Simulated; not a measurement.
## Moving the knobs of a GW run on BiTeI (P3m1)

A base run on BiTeI (P3m1), then changed inputs.

Main program and level: unnamed code; G0W0 on LDA, plane waves, PAW; PAW set soft_1.

**1. The starting structure**

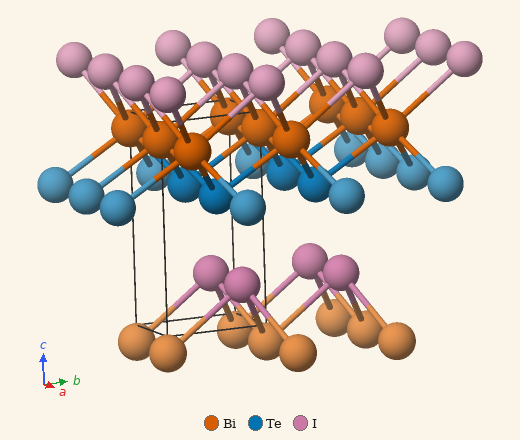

The cell as given, slightly off an axis (bismuth orange, tellurium blue, iodine pink). 2×2×1 cells are drawn. Some periodic images of atoms are drawn too.

Geometry: measured lattice cell, ions relaxed with LDA; the structure entry is the Materials Project's. The runs that relaxed it are not among those shown. Spin-orbit coupling is left out unless a step names it.

**2. The base run: 6×6×2 mesh, 117 empty bands, screening to 60 eV, PAW set soft_1 files**

G0W0 replaces the xc potential by the self-energy, built once from these orbitals. Only a window of levels is corrected, while the sums run over the empty bands that the input names. This step takes PAW set soft_1 files.

File input.yaml:

```yaml
crystal:
  lattice:
    - [4.3391, 0.0, 0.0]
    - [-2.16955, 3.757771, 0.0]
    - [0.0, 0.0, 6.854]
  atoms:
    - { symbol: Bi, position: [0.0, 0.0, 0.921036962] }
    - { symbol: Te, position: [0.6666666667, 0.3333333333, 0.6749445751] }
    - { symbol: I, position: [0.3333333333, 0.6666666667, 0.2233184529] }
kpoints:
  mp_grid: { grid: [6, 6, 2] }
hamiltonian:
  xc: lda
  pseudopotentials: { kind: paw, paw: { folder: soft_1 }, xc_functional: pbe }
scf:
  occupations: { method: fixed }
gw:
  n_empty_bands: 117
  ecut_chi: 60
  qp_bands: [v2, c2]
  qp_kpoints: band_edges
  screening: { model: contour_deformation }
```

Started as:

```
dft run input.yaml --threads 3 --pin off --max-ram 92160MiB --backend cuda --events-out ev --progress --plain --runs-dir out --devices 1 --max-vram 13GiB
```

Numbers of over 12 decimals in the logs are rounded to 6 here.

Output:

```text
GPUs: using 1 of 1 available (devices: 1).
Engine: dft, x86_64-unknown-linux-gnu
Pseudopotentials: kind: paw
Pseudopotential: Bi, paw, valence charge 15, recommended cutoff 420 eV (normal), soft_1/Bi.paw
Pseudopotential: Te, paw, valence charge 16, recommended cutoff 420 eV (normal), soft_1/Te.paw
Pseudopotential: I, paw, valence charge 17, recommended cutoff 420 eV (normal), soft_1/I.paw
Functional definition: SPW92
  exchange = slater_x
  correlation = pw_c
device memory: the entry about to start is reckoned to put 0.9 GiB on a device that reports 47.2 GiB free (of which the cap on the GPU budget leaves the run 13.0 GiB)
GPU FFT provider: cuFFT
GPU libraries: cuBLAS 13.8.2, cuFFT 12.4.0, cuSOLVER 12.3.4
Crystal: 3 atoms, lattice volume = 111.757 Å³
Basis set: ecut = 420 eV, 2213 PW (Γ)
Bands: 29, of which v1, the nominal top of the filled ones, is band 24 counted from 1 (23 counted from 0)
Symmetry: 6 space group operations
Space group: P3m1 (ITA 156), of the structure as read, at distance tolerance 4.8e-5 Å
k-points: 14 of 72 (time reversal used)
Non-local potential: Bi, projectors of the file, l = 0: 2, l = 1: 2, l = 2: 2, l = 3: 1
Non-local potential: Te, projectors of the file, l = 0: 2, l = 1: 2, l = 2: 2, l = 3: 1
Non-local potential: I, projectors of the file, l = 0: 2, l = 1: 2, l = 2: 2, l = 3: 1
PAW form: soft (Blöchl's): semilocal exchange-correlation on the pseudo side does not see the compensation charge
PAW frozen core: Bi, regenerated for the run's functional, and the local potential with it (the file was generated under x = pbe(κ = 0.804, μ = 0.219515), c = pbe(β = 0.066725))
PAW frozen core: Te, regenerated for the run's functional, and the local potential with it (the file was generated under x = pbe(κ = 0.804, μ = 0.219515), c = pbe(β = 0.066725))
PAW frozen core: I, regenerated for the run's functional, and the local potential with it (the file was generated under x = pbe(κ = 0.804, μ = 0.219515), c = pbe(β = 0.066725))
PAW one-centre angular grid: Bi, 590 points (default); XC on 64 Gauss nodes
PAW one-centre angular grid: Te, 590 points (default); XC on 64 Gauss nodes
PAW one-centre angular grid: I, 590 points (default); XC on 64 Gauss nodes
Initial density: superposition of atomic densities (chi_scale 0.1, normalization cell, long waves kept (reshape's long-wave potential 0.16 eV rms))
Initial wavefunctions: pseudopotential atomic-orbital guess
GPU buffer pool allocated for 43200 grid points (all kernels)
GPU transforms: local potential and band sums: pruned to the plane-wave sphere, on 30×30×45
Functional: x = slater, c = lda
SCF iter   1: F=—  HF=-26274.070321 eV  |F-HF|=—  |Δ(HF+E_count)|=         —  Δρ=4.55e-2  dr2=1.19e1  ethr=3.10e-3  ⟨swp⟩=5.0  Hψ=1507  notcnv=0  defer=33
[...]
E_vxc        = -346.279277  (∫ρ·V_xc dr)
  E_paw        = -19495.480939  (= ΣΔE_a)
  E_vpaw       = -1023.356887  (= ΣTr[D̂ρ^β])
  E_aug_tail   = -0.002174  (compensation charges beyond the density's cutoff)
  E_ewald      = -4603.092693
  E_core_change = 1.455012  (= ΣΔE_core)
  E_smearing   = -0.000000  (= −TS)
  E_closure    = 0.000000  (closes the sum)
  Σ components = -26272.032416   (vs F -26272.032416, Δ=0.00e0)
--- Band table (eV; the first three rows and the last of 14) ---
  k-point 0: bands = [... 20 lower, 5.7107, 6.1986, 6.1986, 6.2768, 8.6019, 9.1446, 9.1446, 12.9342, ... 1 higher]
  k-point 1: bands = [... 20 lower, 5.6066, 6.4222, 6.4222, 7.0369, 8.1500, 8.8585, 8.8585, 12.4898, ... 1 higher]
  k-point 2: bands = [... 20 lower, 5.1611, 6.3202, 6.3578, 6.8144, 8.6730, 9.3528, 9.3669, 12.4868, ... 1 higher]
  k-point 13: bands = [... 20 lower, 3.3696, 6.0458, 6.2733, 6.6020, 8.9993, 9.4981, 9.9593, 13.6489, ... 1 higher]
--- G₀W₀: contour deformation, 7 samples at zero and on the imaginary axis and 1 off it, 72 q-points, 117 empty bands' worth ---
  eigenvalues of the whole cell's RPA ε∞ on this k-mesh (on a slab, of 1 + 4πα/V) = 9.5686, 13.9931, 13.9931; static W/v taken at q = 0 is 0.087101
  bands read: the sum over 141 bands ends inside a degenerate multiplet in 1 slot, whose members it reads at an even weight; the widest, k=0: bands 141 to 142 (counted from 1) at 1/2 each
  gw.qp_kpoints: band_edges: 10 of 14 stored k-points solved, in 1 pass; an edge of the gap read off the rows below is read off those points alone
    valence top: of the k-points left out ik 8 came nearest to being solved in a further pass, in band 24 (counted from 1, as in the quasiparticle table): it holds the edge there only if its correction is more favourable than any solved in that band by at least 0.525 eV; those differ by 0.231 eV
    conduction bottom: of the k-points left out ik 8 came nearest to being solved in a further pass, in band 25 (counted from 1, as in the quasiparticle table): it holds the edge there only if its correction is more favourable than any solved in that band by at least 1.171 eV; those differ by 0.103 eV
    ik  band        ε_KS         Σx   Σc(E_QP)       V_xc       Z   E_QP_lin       E_QP  E_QP is
     0    23      6.1986   -15.9976     1.5905   -14.4373  0.7412     6.2287     6.2287  root
     0    24      6.2768   -15.4070     1.4045   -14.1244  0.7396     6.3983     6.3987  root
     0    25      8.6019    -9.8110    -3.0015   -13.4107  0.7668     9.2067     9.2001  root
     0    26      9.1446   -10.3296    -3.0780   -14.0489  0.7565     9.7952     9.7858  root
     1    23      6.4222   -16.2686     1.5570   -14.7430  0.7452     6.4535     6.4536  root
     1    24      7.0369   -15.1195     0.6783   -14.6499  0.7574     7.2450     7.2456  root
     1    25      8.1500   -10.0289    -2.8349   -13.4855  0.7757     8.7778     8.7717  root
     1    26      8.8585   -10.0693    -2.9286   -13.6141  0.7627     9.4819     9.4746  root
[...]
13    23      6.2733   -16.3692     1.8513   -14.5103  0.7359     6.2656     6.2656  root
    13    24      6.6020   -16.3530     1.4828   -14.9575  0.7467     6.6891     6.6893  root
    13    25      8.9993    -8.9079    -3.1973   -12.6878  0.7660     9.5885     9.5818  root
    13    26      9.4981    -9.1231    -3.4282   -13.1968  0.7602    10.1537    10.1435  root
[key lines of the parts left out:]
SCF converged after 8 iterations
Free energy (F): -26272.032416 eV
Fermi energy:    7.036900 eV
```

Elapsed: 13 s, on 1 × NVIDIA H100 80GB HBM3 (shared by 6 runs) with 3 threads of AMD EPYC 7R13 (Zen 3), shared host; peak memory 1.2 GiB.

Reading the cycles: dr2 is the Hartree energy of the density residual (eV), the measure of convergence; HF is the Harris–Foulkes estimate of the energy, which meets the free energy F at convergence.

Numbers from this step:

* bands summed: 141
* RPA ε∞ on this mesh (eigenvalues): 9.569, 13.99, 13.99
* plane waves in the screening matrix: 111
* q-points in the mesh: 72
* G0W0 gap on the mesh: 1.526 eV
* k of the valence top: 0, 0, -0.5
* k of the conduction bottom: 0, 0, -0.5
* starting gap on the mesh: 1.113 eV
* Z at the valence top: 0.7574
* Z at the conduction bottom: 0.7757
* least direct G0W0 gap on the computed points: 1.526 eV

The gap on the mesh goes from 1.11 eV to 1.53 eV, a correction of +0.41 eV. Between the two edge states, bare exchange in place of the xc potential would open the gap by 3.93 eV, and correlation takes back 3.51 eV.

**3. Variant: static remainder**

This step: G0W0 on LDA, plane waves, norm-conserving pseudopotentials.

input.yaml, the sections that differ from step 2:

```yaml
hamiltonian:
  xc: lda
  pseudopotentials: { kind: nc }
gw:
  n_empty_bands: 117
  ecut_chi: 100
  qp_bands: [v2, c2]
  qp_kpoints: band_edges
  screening: { model: contour_deformation }
  static_remainder: true
# crystal, kpoints, scf: as in step 2
```

Output:

```text
Warning: gw takes pair_densities: pseudo, which can misplace gaps by tens of per cent, since gw.static_remainder lacks the terms of the atoms
GPUs: using 1 of 1 available (devices: 1).
[...]
GPU FFT provider: cuFFT
GPU libraries: cuBLAS 13.8.2, cuFFT 12.4.0, cuSOLVER 12.3.4
Crystal: 3 atoms, lattice volume = 111.757 Å³
Basis set: ecut = 1120 eV, 9523 PW (Γ)
Bands: 23, of which v1, the nominal top of the filled ones, is band 19 counted from 1 (18 counted from 0)
Symmetry: 6 space group operations
[...]
k-points: 14 of 72 (time reversal used)
[...]
GPU buffer pool allocated for 172800 grid points (all kernels)
[...]
SCF iter   1: F=—  HF=-5423.331565 eV  |F-HF|=—  |Δ(HF+E_count)|=         —  Δρ=2.25e-2  dr2=2.35e0  ethr=3.10e-3  ⟨swp⟩=5.1  Hψ=1255  notcnv=0  defer=20
[...]
SCF iter   8: F=-5422.841380 eV  HF=-5422.841380 eV  |F-HF|=1.26e-8  |Δ(HF+E_count)|=   4.47e-8  Δρ=5.19e-6  dr2=2.19e-8  ethr=2.63e-10  ⟨swp⟩=7.7  Hψ=1515  notcnv=0
SCF 1 converged in 8 iterations: F = -5422.841380 eV  dr2 = 2.19e-8
[...]
NSCF: frozen V_eff on 14 k-points, pencils in batches of 32, up to order 92
[...]
NSCF: frozen V_eff on 14 k-points
G₀W₀ screening: q 1/14
[... further progress lines ...]
SCF converged after 8 iterations
Free energy (F): -5422.841380 eV
[...]
Internal energy: -5422.841380 eV  (E = F + TS)
E sigma→0 (E₀):  -5422.841380 eV
Fermi energy:    6.399120 eV
[...]
--- Band table (eV; the first three rows and the last of 14) ---
  k-point 0: bands = [... 15 lower, 5.0732, 5.5629, 5.5629, 5.6440, 7.9587, 8.5027, 8.5027, 12.3007]
  k-point 1: bands = [... 15 lower, 4.9693, 5.7865, 5.7865, 6.3991, 7.5083, 8.2168, 8.2168, 11.8572]
  k-point 2: bands = [... 15 lower, 4.5241, 5.6857, 5.7220, 6.1798, 8.0299, 8.7084, 8.7241, 11.8542]
  k-point 13: bands = [... 15 lower, 2.7336, 5.4112, 5.6421, 5.9668, 8.3579, 8.8509, 9.3147, 13.0157]
[...]
static-remainder magnitude (band-truncation diagnostic): 0.6166 eV
[...]
0    18      5.5629   -14.3173     1.7097   -11.9446  0.7372     4.8881     4.8998  root
     0    19      5.6440   -14.0423     1.6533   -11.7466  0.7359     4.9904     5.0017  root
     0    20      7.9587    -8.1770    -2.8994   -10.9729  0.7631     7.8554     7.8552  root
     0    21      8.5027    -8.9568    -2.8018   -11.6016  0.7527     8.3461     8.3457  root
     1    18      5.7865   -14.2353     1.5977   -11.9783  0.7408     5.1165     5.1273  root
     1    19      6.3991   -13.3290     0.6988   -12.0160  0.7534     5.7781     5.7850  root
     1    20      7.5083    -8.4062    -2.6805   -10.9511  0.7720     7.3730     7.3727  root
     1    21      8.2168    -8.8453    -2.6516   -11.3589  0.7593     8.0790     8.0787  root
[...]
13    18      5.6421   -14.3011     1.8848   -11.7378  0.7313     4.9504     4.9637  root
    13    19      5.9668   -14.0626     1.4565   -11.9089  0.7417     5.2577     5.2696  root
    13    20      8.3579    -7.5246    -3.0332   -10.4994  0.7627     8.2995     8.2994  root
    13    21      8.8509    -7.9229    -3.2151   -11.0326  0.7567     8.7456     8.7453  root
```

The job ended after 22 s (1 × NVIDIA H100 80GB HBM3 (shared by 6 runs) with 3 threads; peak memory 1.5 GiB).

Against the base:

```
              setting            base          variant
                files  PAW set soft_1  norm-conserving
screening cutoff (eV)              60              100
     static remainder               -             true
```

| quantity | variant | base |
| --- | --- | --- |
| starting gap on the mesh | 1.109 | 1.113 |
| G0W0 gap on the mesh | 1.588 | 1.526 |
| least direct G0W0 gap on the computed points | 1.588 | 1.526 |
| Z at the valence top | 0.753 | 0.757 |
| Z at the conduction bottom | 0.772 | 0.776 |

**4. Outcome**

```yaml
base: 1.53 eV, 13 s
static_remainder: 1.59 eV, 22 s
```

What this shows: Static remainder: the gap moves by +0.06 eV (the plane-wave cutoff goes from 420 to 1120 eV); such settings are too crude to quote. The variant differs from the base in files, screening cutoff and static remainder together, so the change can't be laid to one of them. This option needs pseudo pair densities, which the log warns can misplace gaps. All runs here use a coarse mesh and modest cutoffs; they test settings and are not final values. The 6×6×2 mesh is coarse for this cell (its supercell is 14 Å along the shortest edge). The RPA ε∞ on it, from the LDA start, is 9.57 and 13.99; such meshes misread the long-range screening, most where the gap is narrow. Where an edge is built on 6p states of lead, bismuth or thallium, scalar-relativistic gaps usually stand too wide, by a few tenths to over one eV. The many-body steps are scalar-relativistic: spin-orbit coupling is not in them.

[Paths, hosts, dates, memory and timing lines, banners, echoed tables and standing remarks are left out of the program output.]

[Logs are printed without paths, hosts, clocks, repeated set-up lines and the standing remarks that a program may print on its own settings, such as how far it seeks lower states.]

[Runs of the session that timed out or met a known fault of the program may be left out.]

[Cells called generated may have been cut or substituted from an entry of the Crystallography Open Database or the Materials Project.]

[Hosts, paths, dates, database ids (printed as entryN), source tags and the programs' standing remarks are cut or masked in the printed files.]
